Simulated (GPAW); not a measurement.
# X-ray absorption near the K edge of Zn: what the core hole does

Zn in the cubic space group Fm3̄m, a = 3.930 Å. The absorbing Zn atom has 12 Zn at 2.78 Å as nearest neighbours. The Zn K edge was computed with LDA in GPAW, from dipole transitions into the empty bands. Each line is drawn as a Gaussian of 1.67 eV full width that widens to 3.5 eV at 25 eV.

Both curves are for the same site and scaled to the same mean over the first 20 eV, so a change of the whole doesn't show. Each counts energy from its own Fermi level.

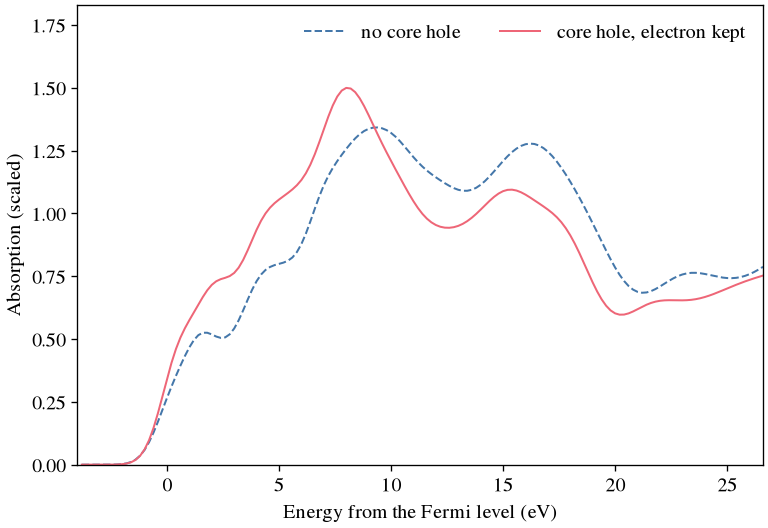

With the hole, the first 6 eV of the scaled curve hold 32 % more weight than without it. Point by point the curves differ by up to 18 % of the greatest height. A core hole attracts the excited electron and pulls the empty states of its atom down. A strong maximum moves from 9.3 to 8.1 eV. The holes repeat every 5.6 Å, close enough that they may still act on each other. Zn normally takes another structure (P6₃/mmc).

The underlying crystal structure is not the ambient form of Zn, or its cell was measured under non-ambient conditions.

Run times and hardware (GPAW, LDA, Zn, cutoff 430 eV), all on 2 MPI ranks of Arm Neoverse V2, shared host:

| run | atoms | k-mesh | spectrum's k-mesh | empty bands | core hole | wall time |
| --- | --- | --- | --- | --- | --- | --- |
| SCF | 1 | 11×11×11 | – | – | – | 4.8 s |
| core-level spectrum | 1 | 15×15×15 | 11×11×11 | 12 | – | 9.2 s |
| core-level spectrum | 8 | 6×6×6 | 6×6×6 | 75 | XCH | 92 s |
